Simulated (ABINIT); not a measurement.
## Run report: C, single-point calculation

C (4 atoms in the cell), computed with Kohn-Sham DFT of a periodic cell, PBE, PseudoDojo NC SR PBE v0.4.1 standard, no spin polarisation (ABINIT 10.8.3).

The structure derives from an entry of the Crystallography Open Database.

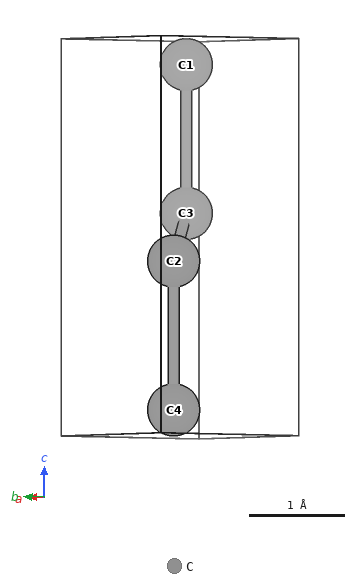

**Figure 1.** The structure (ball-and-stick view of the cell of the calculation, seen at an oblique angle; atoms are numbered from 1 in the order of the input). An atom can appear more than once, as a periodic image. Near neighbours in the periodic cell (some may lie outside the picture): C has 4 C at 1.54 to 1.57 Å.

The input
```
# Pseudopotentials
pp_dirpath "./"
pseudos "C.upf"

# Structure
acell 3*1.0
rprim
     4.7476893340     0.0000000000     0.0000000000
    -2.3738446670     4.1116195769     0.0000000000
     0.0000000000     0.0000000000     7.9011802169
ntypat 1
znucl 6
natom 4
typat 1 1 1 1
xcart
     1.2561845126     0.7252584527     3.9188210785
    -0.0000000126     1.4505169273     1.8282588235
     1.2561845126     0.7252584527     2.3528656865
    -0.0000000126     1.4505169273     0.2623034315 Angstrom
chkprim 0
chksymtnons 0
tolsym 1.0e-6

# Plane-wave basis
ecut 41.0

# k points
kptopt 1
ngkpt 9 9 5
nshiftk 1
shiftk 0.0 0.0 0.0

# Exchange and correlation
ixc 11

# Bands and occupations
nband 12
occopt 3
tsmear 0.05 eV

# SCF cycle
nstep 100
tolvrs 1.0e-10

# Output
iomode 3
prtwf 0
prteig 0
prtebands 0
enunit 1
prtden 1
prtvha 1
prtvclmb 1
prtpot 1
prtelf 1
```

Launch command:
```bash
mpirun --bind-to none -np 4 abinit run.abi > log 2>&1
```

Output
```
.Version 10.8.3 of ABINIT
 Symmetries : space group P6_3/m m c (#194); Bravais hP (primitive hexag.)
================================================================================
 Values of the parameters that define the memory need of the present run
     intxc =       0    ionmov =       0      iscf =       7    lmnmax =       4
     lnmax =       4     mgfft =      48  mpssoang =       2    mqgrid =    3001
     natom =       4  nloc_mem =       1    nspden =       1   nspinor =       1
    nsppol =       1      nsym =      24    n1xccc =    2501    ntypat =       1
    occopt =       3   xclevel =       2
       mpw =        1965          nfft =       43200          nkpt =          36
================================================================================
================================================================================

--------------------------------------------------------------------------------
------------- Echo of variables that govern the present computation ------------
--------------------------------------------------------------------------------
 -outvars: echo values of preprocessed input variables --------
            acell      1.0000000000E+00  1.0000000000E+00  1.0000000000E+00 Bohr
              amu      1.20110000E+01
          chkprim           0
      chksymtnons           0
             ecut      4.10000000E+01 Hartree
           enunit           1
              ixc          11
         kptrlatt        9    0    0      0    9    0      0    0    5
          kptrlen      3.95059011E+01
            natom           4
            nband          12
            ngfft          30      30      48
             nkpt          36
            nstep         100
             nsym          24
           ntypat           1
           occopt           3
        prtebands           0
           prteig           0
           prtelf           1
           prtpot           1
         prtvclmb           1
           prtvha           1
            prtwf           0
            rprim      4.7476893340E+00  0.0000000000E+00  0.0000000000E+00
                      -2.3738446670E+00  4.1116195769E+00  0.0000000000E+00
                       0.0000000000E+00  0.0000000000E+00  7.9011802169E+00
          spgroup         194
           tolsym      1.00000000E-06
           tolvrs      1.00000000E-10
           tsmear      1.83746611E-03 Hartree
            typat      1  1  1  1
           xangst      1.2561845028E+00  7.2525845836E-01  3.9188210778E+00
                       3.6844737419E-09  1.4505169179E+00  1.8282588242E+00
                       1.2561845028E+00  7.2525845836E-01  2.3528656858E+00
                       3.6844737419E-09  1.4505169179E+00  2.6230343220E-01
            xcart      2.3738446740E+00  1.3705398568E+00  7.4054985735E+00
                       6.9626462903E-09  2.7410797158E+00  3.4549084650E+00
                       2.3738446740E+00  1.3705398568E+00  4.4462717572E+00
                       6.9626462903E-09  2.7410797158E+00  4.9568164875E-01
             xred      6.6666666787E-01  3.3333333281E-01  9.3726486046E-01
                       3.3333333454E-01  6.6666666614E-01  4.3726486046E-01
                       6.6666666787E-01  3.3333333281E-01  5.6273514021E-01
                       3.3333333454E-01  6.6666666614E-01  6.2735140212E-02
            znucl        6.00000

================================================================================

 chkinp: Checking input parameters for consistency.

================================================================================
== DATASET  1 ==================================================================

--- !DatasetInfo
iteration_state: {dtset: 1, }
dimensions: {natom: 4, nkpt: 36, mband: 12, nsppol: 1, nspinor: 1, nspden: 1, mpw: 1965, }
cutoff_energies: {ecut:  41.0, pawecutdg:  -1.0, }
electrons: {nelect:   1.60000000E+01, charge:   0.00000000E+00, occopt:   3.00000000E+00, tsmear:   1.83746611E-03, }
meta: {optdriver: 0, ionmov: 0, optcell: 0, iscf: 7, paral_kgb: 0, }
...

 Exchange-correlation functional for the present dataset will be:
  GGA: Perdew-Burke-Ernzerhof functional - ixc=11
  J.P.Perdew, K.Burke, M.Ernzerhof, PRL 77, 3865 (1996)

 Real(R)+Recip(G) space primitive vectors, cartesian coordinates (Bohr,Bohr^-1):
 R(1)=  4.7476893  0.0000000  0.0000000  G(1)=  0.2106288  0.1216066  0.0000000
 R(2)= -2.3738447  4.1116196  0.0000000  G(2)=  0.0000000  0.2432132  0.0000000
 R(3)=  0.0000000  0.0000000  7.9011802  G(3)=  0.0000000  0.0000000  0.1265634
 Unit cell volume ucvol=  1.5423651E+02 bohr^3
 Angles (23,13,12)=  9.00000000E+01  9.00000000E+01  1.20000000E+02 degrees

 getcut: wavevector=  0.0000  0.0000  0.0000  ngfft=  30  30  48
         ecut(hartree)=     41.000   => boxcut(ratio)=   2.10762

--- Pseudopotential description ------------------------------------------------
- pspini: atom type   1  psp file is ./C.upf
12 -101130 1 -1 1248                          pspcod,pspxc,lmax,lloc,mmax
     nproj     2     2

   2.76061875E+02                                ecore*ucvol(ha*bohr**3)
--------------------------------------------------------------------------------

================================================================================

--- !BeginCycle
iteration_state: {dtset: 1, }
solver: {iscf: 7, nstep: 100, nline: 4, wfoptalg: 0, }
tolerances: {tolvrs: 1.00E-10, }
...

     iter   Etot(hartree)      deltaE(h)  residm     vres2
 ETOT  1  -24.043639851598    -2.404E+01 9.042E-02 7.631E+01
 ETOT  2  -24.071622169551    -2.798E-02 9.223E-03 2.984E-01
 ETOT  3  -24.071650212304    -2.804E-05 3.531E-03 1.001E-02
 ETOT  4  -24.071650937048    -7.247E-07 3.997E-03 2.050E-04
 ETOT  5  -24.071650947498    -1.045E-08 2.145E-03 5.818E-07
 ETOT  6  -24.071650947532    -3.330E-11 8.655E-04 3.462E-09
 ETOT  7  -24.071650947532    -2.487E-13 4.595E-04 4.278E-11

 At SCF step    7       vres2   =  4.28E-11 < tolvrs=  1.00E-10 =>converged.

 Compute ELF
--------------------------------------------------------------------------------

 Compute kinetic energy density

 Compute gradient of the electron density
 Electron Localization Function (ELF) [min:0;max:1]
)     Maximum=    9.4712E-01  at reduced coord.    0.5000    0.5000    0.5000
)     Minimum=    6.9348E-07  at reduced coord.    0.3333    0.6667    0.0625
   Integrated=    6.6038E+01

--------------------------------------------------------------------------------
 End of ELF section

 Cartesian components of stress tensor (hartree/bohr^3)
  sigma(1 1)=  7.03903426E-06  sigma(3 2)=  0.00000000E+00
  sigma(2 2)=  7.03900953E-06  sigma(3 1)=  0.00000000E+00
  sigma(3 3)=  6.88484179E-06  sigma(2 1)=  0.00000000E+00

--- !ResultsGS
iteration_state: {dtset: 1, }
comment   : Summary of ground state results
lattice_vectors:
- [  4.7476893,   0.0000000,   0.0000000, ]
- [ -2.3738447,   4.1116196,   0.0000000, ]
- [  0.0000000,   0.0000000,   7.9011802, ]
lattice_lengths: [   4.74769,    4.74769,    7.90118, ]
lattice_angles: [ 90.000,  90.000, 120.000, ] # degrees, (23, 13, 12)
lattice_volume:   1.5423651E+02
convergence: {deltae: -2.487E-13, res2:  4.278E-11, residm:  4.595E-04, diffor: null, }
etotal    :  -2.40716509E+01
entropy   :   0.00000000E+00
fermie    :   4.49428043E-01
cartesian_stress_tensor: # hartree/bohr^3
- [  7.03903426E-06,   0.00000000E+00,   0.00000000E+00, ]
- [  0.00000000E+00,   7.03900953E-06,   0.00000000E+00, ]
- [  0.00000000E+00,   0.00000000E+00,   6.88484179E-06, ]
pressure_GPa:  -2.0558E-01
xred      :
- [  6.6667E-01,   3.3333E-01,   9.3726E-01,  C]
- [  3.3333E-01,   6.6667E-01,   4.3726E-01,  C]
- [  6.6667E-01,   3.3333E-01,   5.6274E-01,  C]
- [  3.3333E-01,   6.6667E-01,   6.2735E-02,  C]
cartesian_forces: # hartree/bohr
- [ -9.07437714E-27,  -5.23909408E-27,   1.16292057E-06, ]
- [  5.44462629E-27,  -5.23909408E-27,   1.16292057E-06, ]
- [  5.44462629E-27,  -5.23909408E-27,  -1.16292057E-06, ]
- [ -1.81487543E-27,   1.57172822E-26,  -1.16292057E-06, ]
force_length_stats: {min:   1.16292057E-06, max:   1.16292057E-06, mean:   1.16292057E-06, }
...

 Integrated electronic density in atomic spheres:
 ------------------------------------------------
 Atom  Sphere_radius  Integrated_density
    1        2.00000          4.65778660
    2        2.00000          4.65778660
    3        2.00000          4.65778660
    4        2.00000          4.65778660
================================================================================

 ----iterations are completed or convergence reached----

 Mean square residual over all n,k,spin=   56.370E-07; max=  45.951E-05
 reduced coordinates (array xred) for    4 atoms
       0.666666667870      0.333333332807      0.937264860461
       0.333333334537      0.666666666141      0.437264860461
       0.666666667870      0.333333332807      0.562735140212
       0.333333334537      0.666666666141      0.062735140212
 rms dE/dt=  5.3050E-06; max dE/dt=  9.1884E-06; dE/dt below (all hartree)
    1       0.000000000000     -0.000000000000     -0.000009188445
    2      -0.000000000000      0.000000000000     -0.000009188445
    3      -0.000000000000      0.000000000000      0.000009188445
    4       0.000000000000     -0.000000000000      0.000009188445

 cartesian coordinates (angstrom) at end:
    1      1.25618450283228     0.72525845836296     3.91882107779614
    2      0.00000000368447     1.45051691787031     1.82825882420386
    3      1.25618450283228     0.72525845836296     2.35286568579614
    4      0.00000000368447     1.45051691787031     0.26230343220386

 cartesian forces (hartree/bohr) at end:
    1     -0.00000000000000    -0.00000000000000     0.00000116292057
    2      0.00000000000000    -0.00000000000000     0.00000116292057
    3      0.00000000000000    -0.00000000000000    -0.00000116292057
    4     -0.00000000000000     0.00000000000000    -0.00000116292057
 frms,max,avg= 6.7141251E-07 1.1629206E-06   0.000E+00  0.000E+00  0.000E+00 h/b

 cartesian forces (eV/Angstrom) at end:
    1     -0.00000000000000    -0.00000000000000     0.00005979978022
    2      0.00000000000000    -0.00000000000000     0.00005979978022
    3      0.00000000000000    -0.00000000000000    -0.00005979978022
    4     -0.00000000000000     0.00000000000000    -0.00005979978022
 frms,max,avg= 3.4525419E-05 5.9799780E-05   0.000E+00  0.000E+00  0.000E+00 e/A
 length scales=  1.000000000000  1.000000000000  1.000000000000 bohr
              =  0.529177210544  0.529177210544  0.529177210544 angstroms
 Fermi (or HOMO) energy (eV) =  12.22956   Average Vxc (eV)= -13.39024
 Eigenvalues (   eV  ) for nkpt=  36  k points:
 kpt#   1, nband= 12, wtk=  0.00247, kpt=  0.0000  0.0000  0.0000 (reduced coord)
 -11.22990   -5.69389   -3.14751    7.39562    7.39562    9.99332   10.46334   10.46334
  15.46327   15.46327   15.82896   18.55287
 prteigrs : prtvol=0 or 1, do not print more k-points.

--- !EnergyTerms
iteration_state     : {dtset: 1, }
comment             : Components of total free energy in Hartree
kinetic             :  1.69022521031568E+01
hartree             :  1.97160519507432E+00
xc                  : -8.66868836744932E+00
Ewald energy        : -2.54776201827630E+01
psp_core            :  1.78986076238889E+00
local_psp           : -9.46700053077219E+00
non_local_psp       : -1.12205992716734E+00
internal            : -2.40716509475319E+01
'-kT*entropy'       :  1.25294605474895E-15
total_energy        : -2.40716509475319E+01
total_energy_eV     : -6.55022991511724E+02
band_energy         :  7.31750156371075E-01
...

 Cartesian components of stress tensor (hartree/bohr^3)
  sigma(1 1)=  7.03903426E-06  sigma(3 2)=  0.00000000E+00
  sigma(2 2)=  7.03900953E-06  sigma(3 1)=  0.00000000E+00
  sigma(3 3)=  6.88484179E-06  sigma(2 1)=  0.00000000E+00

-Cartesian components of stress tensor (GPa)         [Pressure= -2.0558E-01 GPa]
- sigma(1 1)=  2.07095538E-01  sigma(3 2)=  0.00000000E+00
- sigma(2 2)=  2.07094810E-01  sigma(3 1)=  0.00000000E+00
- sigma(3 3)=  2.02559039E-01  sigma(2 1)=  0.00000000E+00

== END DATASET(S) ==============================================================
================================================================================

 -outvars: echo values of variables after computation  --------
            acell      1.0000000000E+00  1.0000000000E+00  1.0000000000E+00 Bohr
           etotal     -2.4071650948E+01
            fcart     -9.0743771421E-27 -5.2390940802E-27  1.1629205731E-06
                       5.4446262853E-27 -5.2390940802E-27  1.1629205731E-06
                       5.4446262853E-27 -5.2390940802E-27 -1.1629205731E-06
                      -1.8148754284E-27  1.5717282241E-26 -1.1629205731E-06
            rprim      4.7476893340E+00  0.0000000000E+00  0.0000000000E+00
                      -2.3738446670E+00  4.1116195769E+00  0.0000000000E+00
                       0.0000000000E+00  0.0000000000E+00  7.9011802169E+00
           strten      7.0390342649E-06  7.0390095280E-06  6.8848417934E-06
                       0.0000000000E+00  0.0000000000E+00  0.0000000000E+00
           xangst      1.2561845028E+00  7.2525845836E-01  3.9188210778E+00
                       3.6844737419E-09  1.4505169179E+00  1.8282588242E+00
                       1.2561845028E+00  7.2525845836E-01  2.3528656858E+00
                       3.6844737419E-09  1.4505169179E+00  2.6230343220E-01
             xred      6.6666666787E-01  3.3333333281E-01  9.3726486046E-01
                       3.3333333454E-01  6.6666666614E-01  4.3726486046E-01
                       6.6666666787E-01  3.3333333281E-01  5.6273514021E-01
                       3.3333333454E-01  6.6666666614E-01  6.2735140212E-02
 Calculation completed.
```

Key numbers

| quantity | value |
| --- | --- |
| outcome | converged |
| space group (tolerance 0.01 Å) | P6₃/mmc (194) |
| electrons treated | 16 |
| free energy | −655.0230 eV |
| gap on the k-point mesh | 3.40 eV |
| pressure | −0.21 GPa |
| largest force (length of the vector) | under 0.001 eV/Å |
| hardware | 4 threads of Intel Xeon (Granite Rapids), 32 GiB of memory available, shared host |
| wall time | 3.6 s (CPU time 14 s) |
| peak memory | 0.28 GiB |
